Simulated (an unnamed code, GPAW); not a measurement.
# Optical response of a layer of CdClF (model structure)

A sheet has no bulk dielectric constant, so the results for CdClF (model structure) are given per area. The structure is a model built here, which may or may not match a known phase. The cell is first relaxed with the unnamed code.

Method: DFT, LDA, plane-wave PAW (GPAW data sets), scalar-relativistic, RPA, optical limit, in GPAW 26.7.0.

## Step 1: Starting point

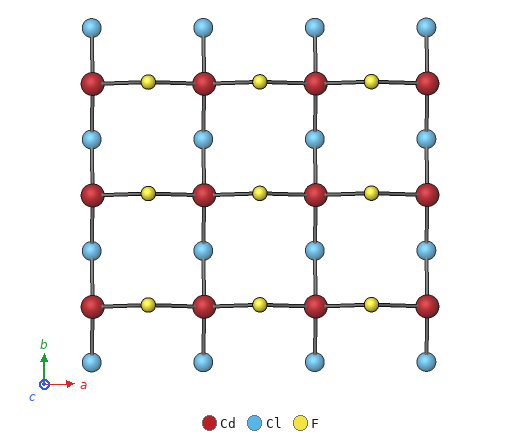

The starting structure, seen from above (cadmium red, chlorine blue, fluorine yellow). 3×3×1 cells are drawn. Some periodic images of atoms are drawn too.

The cell holds 3 atoms: 1 Cd, 1 Cl and 1 F. Cell: a = 3.636 Å, b = 3.634 Å, c = 28.785 Å, α = 90.0°, β = 90.0°, γ = 89.9°. The Cl of the upper face replaced by F in a single layer of CdCl2. Vacuum lies along c. The height across the vacuum is the one that the program set for its solve, not the one typed.

## Step 2: Relaxation

The structure was built or cut out here, so it is relaxed before any spectrum is computed.

This step: DFT, LDA, plane-wave PAW, default files, scalar-relativistic, relaxation (unnamed code).

File input.yaml:

```yaml
crystal:
  lattice:
    - [3.63637127, 0.0, 0.0]
    - [0.0057905, 3.63354319, 0.0]
    - [0.0, 0.0, 18.82076046]
  atoms:
    - { symbol: Cd, position: [0.00858746, 0.49800599, 0.50010689] }
    - { symbol: Cl, position: [0.0, 0.0, 0.4337837] }
    - { symbol: F, position: [0.50758646, 0.51474692, 0.5662163] }
  periodic: [true, true, false]
kpoints:
  mp_grid: { grid: [6, 6, 1] }
scf:
  occupations: { method: fermi_dirac, width: 0.05 }
hamiltonian:
  xc: lda
output:
  forces: true
  stress: true
relax:
  f_tol: 0.02
  max_steps: 50
  cell: {}
```

Run with:

```sh
> dft run input.yaml --threads 1 --pin off --max-ram 4096MiB --backend cpu --events-out ev --progress --plain --runs-dir out
```

Numbers of over 12 decimals in the logs are rounded to 6 here.

What it wrote:

```text
Warning: crystal.periodic: the lattice vector that does not repeat stood 0.000° off the slab's normal, 18.821 Å along it as the deck builds it. The run solves the slab on a vector along the normal, 28.785 Å long, with every atom where it was (on the deck's vector they left 16.33 Å outside them, and the widest stretch free of ions among them is 1.25 Å). A fractional position that the run reports is one of the run's ce [...]
crystal.periodic: the lattice vector that does not repeat stood 0.000° off the slab's normal, 18.821 Å along it as the deck builds it. The run solves the slab on a vector along the normal, 28.785 Å long, with every atom where it was (on the deck's vector they left 16.33 Å outside them, and the widest stretch free of ions among them is 1.25 Å). A fractional position that the run reports is one of the run's cell, which [...]
Engine: dft, aarch64-unknown-linux-gnu
Pseudopotentials: kind: paw
Pseudopotential: Cd, paw, valence charge 20, recommended cutoff 420 eV (normal), Cd.paw
Pseudopotential: Cl, paw, valence charge 7, recommended cutoff 420 eV (normal), Cl.paw
Pseudopotential: F, paw, valence charge 7, recommended cutoff 420 eV (normal), F.paw
Functional definition: SPW92
  exchange = slater_x
  correlation = pw_c
Crystal: 3 atoms, lattice volume = 380.333 Å³
Basis set: ecut = 420 eV, 7393 PW (Γ)
Bands: 21, of which v1, the nominal top of the filled ones, is band 17 counted from 1 (16 counted from 0)
Symmetry: 1 space group operations
Space group: P1 (ITA 1), of the structure as read, at distance tolerance 7.2e-5 Å
k-points: 20 of 36 (time reversal used)
Non-local potential: Cd, projectors of the file, l = 0: 3, l = 1: 2, l = 2: 2, l = 3: 1
Non-local potential: Cl, projectors of the file, l = 0: 2, l = 1: 2, l = 2: 2
Non-local potential: F, projectors of the file, l = 0: 2, l = 1: 2, l = 2: 1
PAW form: soft (Blöchl's): semilocal exchange-correlation on the pseudo side does not see the compensation charge
PAW frozen core: Cd, regenerated for the run's functional, and the local potential with it (the file was generated under x = pbe(κ = 0.804, μ = 0.219515), c = pbe(β = 0.066725))
PAW frozen core: Cl, regenerated for the run's functional, and the local potential with it (the file was generated under x = pbe(κ = 0.804, μ = 0.219515), c = pbe(β = 0.066725))
PAW frozen core: F, regenerated for the run's functional, and the local potential with it (the file was generated under x = pbe(κ = 0.804, μ = 0.219515), c = pbe(β = 0.066725))
PAW one-centre angular grid: Cd, 590 points (default); XC on 64 Gauss nodes
PAW one-centre angular grid: Cl, 110 points (default); XC on 64 Gauss nodes
PAW one-centre angular grid: F, 110 points (default); XC on 64 Gauss nodes
Initial density: superposition of atomic densities (neutral atoms: chi_scale 0, normalization atom), corrected by the library's trained network
Initial wavefunctions: pseudopotential atomic-orbital guess
Functional: x = slater, c = lda
SCF iter   1: F=—  HF=-9956.324770 eV  |F-HF|=—  |Δ(HF+E_count)|=         —  Δρ=5.04e-3  dr2=7.93e-2  ethr=1.77e-3  ⟨swp⟩=13.9  Hψ=3419  notcnv=0
preconditioner: auto → Resta (q_TF=auto, 1.824 Å⁻¹)  ε∞=1.5  [insulator: Δε(μ)=3.700 eV  Ē_g=13.146 eV  σ=0.050 eV  W_gap=1.00  n_scr=36 (ndim 8)  ℏωp=9.7 eV  f_vac=0.817  D(μ)=0.00/eV (n_scr^D=0)  ε∞_Penn≈1.5  vacuum switching on, ρ_ref=1.3e-2 e/Å³]
SCF iter   2: F=—  HF=-9956.304643 eV  |F-HF|=—  |Δ(HF+E_count)|=   2.01e-2  Δρ=2.69e-3  dr2=1.62e-2  ethr=2.33e-4  ⟨swp⟩=3.4  Hψ=1061  notcnv=0
SCF iter   3: F=—  HF=-9956.301223 eV  |F-HF|=—  |Δ(HF+E_count)|=   3.42e-3  Δρ=9.73e-4  dr2=3.04e-3  ethr=4.77e-5  ⟨swp⟩=2.7  Hψ=814  notcnv=0
SCF iter   4: F=—  HF=-9956.300724 eV  |F-HF|=—  |Δ(HF+E_count)|=   4.99e-4  Δρ=3.60e-4  dr2=3.54e-4  ethr=8.93e-6  ⟨swp⟩=2.4  Hψ=675  notcnv=0
SCF iter   5: F=—  HF=-9956.300743 eV  |F-HF|=—  |Δ(HF+E_count)|=   1.90e-5  Δρ=6.98e-5  dr2=1.28e-5  ethr=1.04e-6  ⟨swp⟩=2.2  Hψ=739  notcnv=0
SCF iter   6: F=—  HF=-9956.300536 eV  |F-HF|=—  |Δ(HF+E_count)|=   2.07e-4  Δρ=1.95e-5  dr2=1.62e-6  ethr=3.75e-8  ⟨swp⟩=3.2  Hψ=897  notcnv=0
SCF iter   7: F=—  HF=-9956.300536 eV  |F-HF|=—  |Δ(HF+E_count)|=   3.54e-7  Δρ=6.63e-6  dr2=2.13e-7  ethr=4.77e-9  ⟨swp⟩=2.6  Hψ=738  notcnv=0
SCF iter   8: F=-9956.300536 eV  HF=-9956.300536 eV  |F-HF|=2.79e-8  |Δ(HF+E_count)|=  2.82e-10  Δρ=3.12e-6  dr2=4.81e-8  ethr=2.94e-10  ⟨swp⟩=6.2  Hψ=1843  notcnv=0
SCF 1 converged in 8 iterations: F = -9956.300536 eV  dr2 = 4.81e-8
  greatest PAW one-centre occupation: 1.000 electrons in one spin orbital (limit 2), on the Cd atom at site 0 (counted from 0), in its partial waves of l = 0
relax step   1: F+E_penalty+E_count = -9956.30053587 eV  Δ(F+E_penalty+E_count) = +0.000e0 eV  max|allowed force component| = 4.030e0 eV/Å  Δτ_max = 0.0000 Å  P = +3.877 N/m  Ω = 380.333 Å³  fix = [c, alpha, beta]  reactions: c +0.000 N/m; alpha +0.000, beta +0.000 N/m/rad  (8 SCF iters, dr2 threshold 1.00e-7 eV, accepted)
Crystal: 3 atoms, lattice volume = 392.894 Å³
Basis set: ecut = 420 eV, 7641 PW (Γ)
Initial density: handed on by an earlier stage of this run
Initial wavefunctions: those handed on with the density
iter 1 solved again at ethr=5.29e-4 eV; its pass at ethr=3.10e-3 eV (dr2=1.80e-1 eV) is discarded
SCF iter   1: F=—  HF=-9956.921292 eV  |F-HF|=—  |Δ(HF+E_count)|=         —  Δρ=3.14e-3  dr2=1.81e-1  ethr=5.29e-4  ⟨swp⟩=2.0  Hψ=3171  notcnv=0
preconditioner: auto → Resta (q_TF=auto, 1.815 Å⁻¹)  ε∞=1.5  [insulator: Δε(μ)=3.753 eV  Ē_g=13.072 eV  σ=0.050 eV  W_gap=1.00  n_scr=40 (ndim 8)  ℏωp=9.6 eV  f_vac=0.816  D(μ)=0.00/eV (n_scr^D=0)  ε∞_Penn≈1.5  vacuum switching on, ρ_ref=1.2e-2 e/Å³]
SCF iter   2: F=—  HF=-9956.872326 eV  |F-HF|=—  |Δ(HF+E_count)|=   4.90e-2  Δρ=3.59e-3  dr2=4.05e-2  ethr=5.29e-4  ⟨swp⟩=4.7  Hψ=964  notcnv=0
SCF iter   3: F=—  HF=-9956.863212 eV  |F-HF|=—  |Δ(HF+E_count)|=   9.11e-3  Δρ=1.02e-3  dr2=5.92e-3  ethr=1.19e-4  ⟨swp⟩=2.8  Hψ=882  notcnv=0
SCF iter   4: F=—  HF=-9956.861690 eV  |F-HF|=—  |Δ(HF+E_count)|=   1.52e-3  Δρ=4.15e-4  dr2=8.15e-4  ethr=1.74e-5  ⟨swp⟩=2.9  Hψ=743  notcnv=0
SCF iter   5: F=—  HF=-9956.861482 eV  |F-HF|=—  |Δ(HF+E_count)|=   2.08e-4  Δρ=1.45e-4  dr2=6.22e-5  ethr=2.40e-6  ⟨swp⟩=2.8  Hψ=716  notcnv=0
SCF iter   6: F=—  HF=-9956.861286 eV  |F-HF|=—  |Δ(HF+E_count)|=   1.96e-4  Δρ=4.69e-5  dr2=5.69e-6  ethr=1.83e-7  ⟨swp⟩=3.1  Hψ=816  notcnv=0
SCF iter   7: F=-9956.861287 eV  HF=-9956.861287 eV  |F-HF|=2.03e-8  |Δ(HF+E_count)|=   1.04e-6  Δρ=7.33e-6  dr2=1.66e-7  ethr=8.82e-10  ⟨swp⟩=5.0  Hψ=2260  notcnv=0
[...]
SCF iter   7: F=-9956.916523 eV  HF=-9956.916523 eV  |F-HF|=4.81e-9  |Δ(HF+E_count)|=   3.59e-8  Δρ=2.05e-6  dr2=1.24e-8  ethr=8.82e-10  ⟨swp⟩=5.5  Hψ=1652  notcnv=0
SCF 3 converged in 7 iterations: F = -9956.916523 eV  dr2 = 1.24e-8
relax step   3: F+E_penalty+E_count = -9956.91652289 eV  Δ(F+E_penalty+E_count) = -5.524e-2 eV  max|allowed force component| = 2.028e-1 eV/Å  Δτ_max = 0.0307 Å  P = +0.493 N/m  Ω = 397.230 Å³  energy of the carried Pulay correction = -4.937e-3 eV  fix = [c, alpha, beta]  reactions: c +0.000 N/m; alpha -0.000, beta -0.000 N/m/rad  (7 SCF iters, dr2 threshold 3.00e-7 eV, accepted)
[... from here on, the SCF cycles and remarks between the steps are left out ...]
relax step   4: F+E_penalty+E_count = -9956.92178958 eV  Δ(F+E_penalty+E_count) = -5.267e-3 eV  max|allowed force component| = 1.893e-2 eV/Å  Δτ_max = 0.0090 Å  P = +0.116 N/m  Ω = 400.542 Å³  energy of the carried Pulay correction = -5.879e-3 eV  fix = [c, alpha, beta]  reactions: c -0.000 N/m; alpha +0.000, beta -0.000 N/m/rad  (5 SCF iters, dr2 threshold 3.00e-7 eV, accepted)
relax step   5: F+E_penalty+E_count = -9956.92218487 eV  Δ(F+E_penalty+E_count) = -3.953e-4 eV  max|allowed force component| = 4.219e-2 eV/Å  Δτ_max = 0.0061 Å  P = +0.041 N/m  Ω = 402.537 Å³  energy of the carried Pulay correction = -6.444e-3 eV  fix = [c, alpha, beta]  reactions: c -0.000 N/m; alpha -0.000, beta +0.000 N/m/rad  (6 SCF iters, dr2 threshold 1.11e-7 eV, accepted)
relax step   6: F+E_penalty+E_count = -9956.92210712 eV  Δ(F+E_penalty+E_count) = +7.776e-5 eV  max|allowed force component| = 2.952e-2 eV/Å  Δτ_max = 0.0092 Å  P = -0.015 N/m  Ω = 404.660 Å³  energy of the carried Pulay correction = -7.040e-3 eV  fix = [c, alpha, beta]  reactions: c +0.000 N/m; alpha +0.000, beta +0.000 N/m/rad  (6 SCF iters, dr2 threshold 1.11e-7 eV, accepted)
relax step   7: F+E_penalty+E_count = -9956.92203844 eV  Δ(F+E_penalty+E_count) = +6.868e-5 eV  max|allowed force component| = 7.740e-3 eV/Å  Δτ_max = 0.0048 Å  P = -0.006 N/m  Ω = 405.239 Å³  energy of the carried Pulay correction = -7.203e-3 eV  fix = [c, alpha, beta]  reactions: c +0.000 N/m; alpha -0.000, beta +0.000 N/m/rad  (5 SCF iters, dr2 threshold 5.45e-8 eV, accepted)
relax step   8: F+E_penalty+E_count = -9956.93820975 eV  Δ(F+E_penalty+E_count) = -1.617e-2 eV  max|allowed force component| = 8.708e-3 eV/Å  Δτ_max = 0.0000 Å  P = +0.203 N/m  Ω = 405.239 Å³  fix = [c, alpha, beta]  reactions: c -0.000 N/m; alpha +0.000, beta +0.000 N/m/rad  stress off target by 3.35e-1 N/m on what of the cell is left free  SCF on the basis re-selected at this cell (its energy is not comparable with the rows above)  (8 SCF iters)
relax step   9: F+E_penalty+E_count = -9956.93911880 eV  Δ(F+E_penalty+E_count) = -9.091e-4 eV  max|allowed force component| = 2.273e-2 eV/Å  Δτ_max = 0.0221 Å  P = +0.088 N/m  Ω = 411.023 Å³  energy of the carried Pulay correction = -1.809e-3 eV  fix = [c, alpha, beta]  reactions: c -0.000 N/m; alpha +0.000, beta +0.000 N/m/rad  (6 SCF iters, dr2 threshold 1.80e-7 eV, accepted)
relax step  10: F+E_penalty+E_count = -9956.93846948 eV  Δ(F+E_penalty+E_count) = +6.493e-4 eV  max|allowed force component| = 1.496e-2 eV/Å  Δτ_max = 0.0116 Å  P = +0.019 N/m  Ω = 414.309 Å³  energy of the carried Pulay correction = -2.908e-3 eV  fix = [c, alpha, beta]  reactions: c -0.000 N/m; alpha -0.000, beta +0.000 N/m/rad  (6 SCF iters, dr2 threshold 3.23e-8 eV, accepted)
iter 1 solved again at ethr=3.76e-6 eV; its pass at ethr=3.10e-3 eV (dr2=1.28e-3 eV) is discarded
SCF iter   1: F=—  HF=-9956.941587 eV  |F-HF|=—  |Δ(HF+E_count)|=         —  Δρ=8.66e-5  dr2=4.73e-6  ethr=3.76e-6  ⟨swp⟩=4.0  Hψ=4380  notcnv=0
eigensolver tolerance schedule: the retry pair's looser diagonalisation over-reported the residual by 269.35 of it (diagonalisation noise at 0.49 of the residual, at the tolerance the schedule requests for it); recorded, not acted on — ethr = c·dr2/N_el stays at c = 1.0e-1
preconditioner: auto → Resta (q_TF=auto, 1.799 Å⁻¹)  ε∞=1.5  [insulator: Δε(μ)=3.115 eV  Ē_g=13.062 eV  σ=0.050 eV  W_gap=1.00  n_scr=40 (ndim 8)  ℏωp=9.3 eV  f_vac=0.820  D(μ)=0.00/eV (n_scr^D=0)  ε∞_Penn≈1.5  vacuum switching on, ρ_ref=1.2e-2 e/Å³]
SCF iter   2: F=—  HF=-9956.941681 eV  |F-HF|=—  |Δ(HF+E_count)|=   9.38e-5  Δρ=3.89e-5  dr2=2.49e-6  ethr=1.39e-8  ⟨swp⟩=4.1  Hψ=1123  notcnv=0
SCF iter   3: F=—  HF=-9956.941648 eV  |F-HF|=—  |Δ(HF+E_count)|=   3.35e-5  Δρ=2.40e-5  dr2=5.89e-7  ethr=7.33e-9  ⟨swp⟩=2.0  Hψ=664  notcnv=0
SCF iter   4: F=—  HF=-9956.941677 eV  |F-HF|=—  |Δ(HF+E_count)|=   2.88e-5  Δρ=2.16e-6  dr2=2.18e-8  ethr=1.73e-9  ⟨swp⟩=2.8  Hψ=711  notcnv=0
SCF iter   5: F=—  HF=-9956.941677 eV  |F-HF|=—  |Δ(HF+E_count)|=   6.40e-7  Δρ=8.86e-7  dr2=1.18e-9  ethr=6.41e-11  ⟨swp⟩=3.0  Hψ=683  notcnv=0
SCF iter   6: F=—  HF=-9956.941677 eV  |F-HF|=—  |Δ(HF+E_count)|=   2.10e-7  Δρ=2.32e-7  dr2=7.70e-11  ethr=3.48e-12  ⟨swp⟩=3.0  Hψ=796  notcnv=0
SCF iter   7: F=-9956.941677 eV  HF=-9956.941677 eV  |F-HF|=7.64e-11  |Δ(HF+E_count)|=   5.88e-9  Δρ=6.70e-8  dr2=7.92e-12  ethr=1.00e-12  ⟨swp⟩=8.1  Hψ=2392  notcnv=0
SCF 11 converged in 7 iterations: F = -9956.941677 eV  dr2 = 7.92e-12
relax step  11: F+E_penalty+E_count = -9956.94167738 eV  Δ(F+E_penalty+E_count) = -3.208e-3 eV  max|allowed force component| = 1.497e-2 eV/Å  Δτ_max = 0.0000 Å  P = +0.036 N/m  Ω = 414.309 Å³  fix = [c, alpha, beta]  reactions: c -0.000 N/m; alpha +0.000, beta +0.000 N/m/rad  stress off target by 4.14e-2 N/m on what of the cell is left free  SCF on the basis re-selected at this cell (its energy is not comparable with the rows above)  (7 SCF iters)
basis re-selected at this cell: Δ(F+E_penalty+E_count) = -3.208e-3 eV, ΔP = +0.017 N/m vs the last step (what re-selecting the basis moved, of the pressure what is left beyond the Pulay correction that the steps carried, after the strain that the cell walked since its last selection, with what the two solves' SCF thresholds leave and, on support functions, any second-order correction that the steps lacked; it is no m [...]
SCF converged after 7 iterations
Free energy (F): -9956.941677 eV
Harris-Foulkes:  -9956.941677 eV  (|F-HF|=7.64e-11)
Internal energy: -9956.941677 eV  (E = F + TS)
E sigma→0 (E₀):  -9956.941677 eV
Fermi energy:    -6.267980 eV
--- Per-component energies (eV) ---
  E_band       = -984.605393
  E_kinetic    = 870.289142
  E_local      = -49604.103121  (includes V_loc(G=0)·N_el)
  E_nonlocal   = 149.199808
  E_hartree    = 24325.142563
  E_xc         = -357.207762
  E_vxc        = -440.918655  (∫ρ·V_xc dr)
  E_paw        = -4761.910309  (= ΣΔE_a)
  E_vpaw       = -609.359727  (= ΣTr[D̂ρ^β])
  E_aug_tail   = 0.002123  (compensation charges beyond the density's cutoff)
  E_ewald      = 19420.575567
  E_core_change = 1.070312  (= ΣΔE_core)
  E_smearing   = -0.000000  (= −TS)
  E_closure    = 0.000000  (closes the sum)
  Σ components = -9956.941677   (vs F -9956.941677, Δ=0.00e0)
--- Forces (eV/Å), atoms counted from 1 ---
  atom   1  Cd    -0.00411146    -0.01499485    -0.00106758
  atom   2  Cl     0.00061865     0.01190174     0.00297405
  atom   3  F      0.00328357     0.00300480    -0.00155461
  max |Σ_I F_I| component: 3.52e-4 eV/Å
--- 2D stress c σ (N/m, compression-positive) ---
        0.041146       0.001496      -0.000000
        0.001496       0.031813      -0.000000
       -0.000000      -0.000000       0.000000
  P = ½ c Tr σ = 0.0365 N/m
--- Relaxed structure (9 steps of the walk, 9 accepted, 2 SCFs on fresh bases) ---
  F+E_penalty+E_count = -9956.94167738 eV   max|allowed force component| = 1.497e-2 eV/Å   (the final SCF, on the basis selected at the relaxed cell)
  cell:  # Å, volume = 414.3092 Å³
    - [3.626774, 0.00318627, 0]
    - [0.008959, 3.968618, 0]
    - [0, 0, 28.784964]
  atoms:
    - { symbol: Cd, position: [0.00861453, 0.505651, 0.330984] }
    - { symbol: Cl, position: [-0.000311228, 0.00485333, 0.282448] }
    - { symbol: F, position: [0.507871, 0.502249, 0.367397] }
```

It took 1.7 min on 1 thread of Arm Neoverse V2, shared host; peak memory 0.49 GiB.

With the open boundary the program solves in a cell lengthened to 28.8 Å along the normal; volumes below are of that cell.

Relaxation path:

```csv
step,energy less that of the first step (eV),largest force component (eV/Å),volume (Å³)
1,0.0000,4.0296,380.33
2,-0.5608,1.0023,392.89
3,-0.6160,0.2028,397.23
4,-0.6213,0.0189,400.54
5,-0.6216,0.0422,402.54
6,-0.6216,0.0295,404.66
7,-0.6215,0.0077,405.24
8*,-0.6377,0.0087,405.24
9,-0.6386,0.0227,411.02
10,-0.6379,0.0150,414.31
11*,-0.6411,0.0150,414.31
```

Relaxation steps marked * repeat the geometry before them on a plane-wave basis chosen anew for their cell, so energy and pressure can jump there.

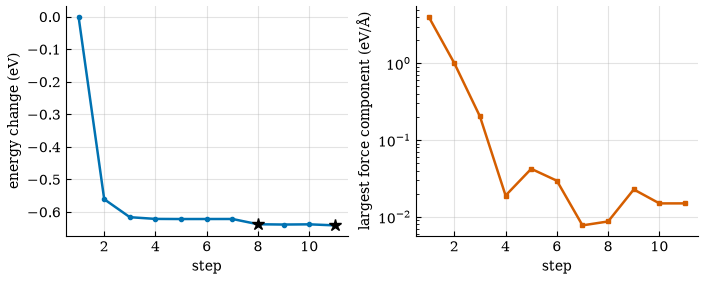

Energy and largest force along the relaxation. Stars mark steps on a basis chosen anew.

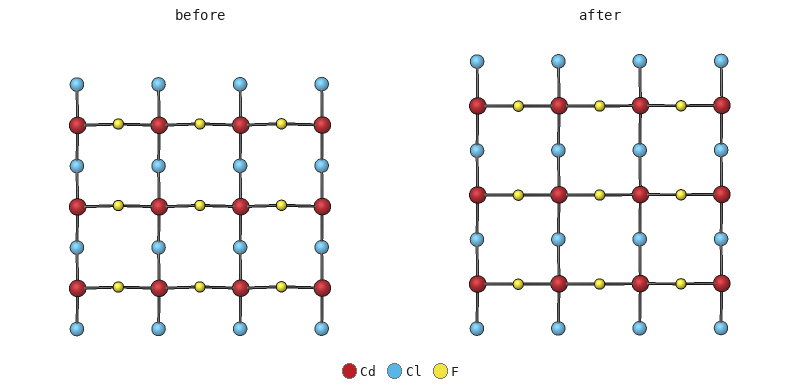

Before and after, at one scale.

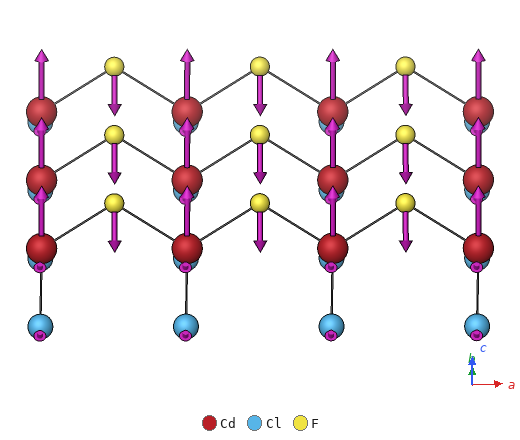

Displacements in the relaxation, exaggerated, measured against the changing cell; the longest in the cell stands for 0.12 Å. 3×3×1 cells are drawn. Some periodic images of atoms are drawn too.

```csv
cell as run,before,after,change
a (Å),3.636,3.627,-0.3 %
b (Å),3.634,3.969,+9.2 %
γ (°),89.91,89.82,-0.1 %
```

The atoms that moved most (Å, along periodic axes as changes of fractional coordinates times the final cell, across vacuum about the mean position):

```csv
atom,dx,dy,dz,length
Cd1,0.000,0.030,0.115,0.119
F3,0.001,-0.050,-0.081,0.095
Cl2,-0.001,0.019,-0.034,0.039
```

The relaxed structure:

```xyz
3
Lattice="3.6268 0.0032 0.0000 0.0090 3.9686 0.0000 0.0000 0.0000 28.7850" Properties=species:S:1:pos:R:3
Cd    0.0358    2.0068    9.5274
Cl   -0.0011    0.0193    8.1303
F     1.8464    1.9949   10.5755
```

The relaxation ends with a largest force component of 0.015 eV/Å.

(Part 1 of 2 ends here.)

[Machine, clock and banner lines and Python warnings are left out of the logs.]

[Logs are printed without paths, hosts, clocks, repeated set-up lines and the standing remarks that a program may print on its own settings, such as how far it seeks lower states.]

[Hosts, paths, dates, database ids (printed as entryN), source tags and the programs' standing remarks are cut or masked in the printed files.]
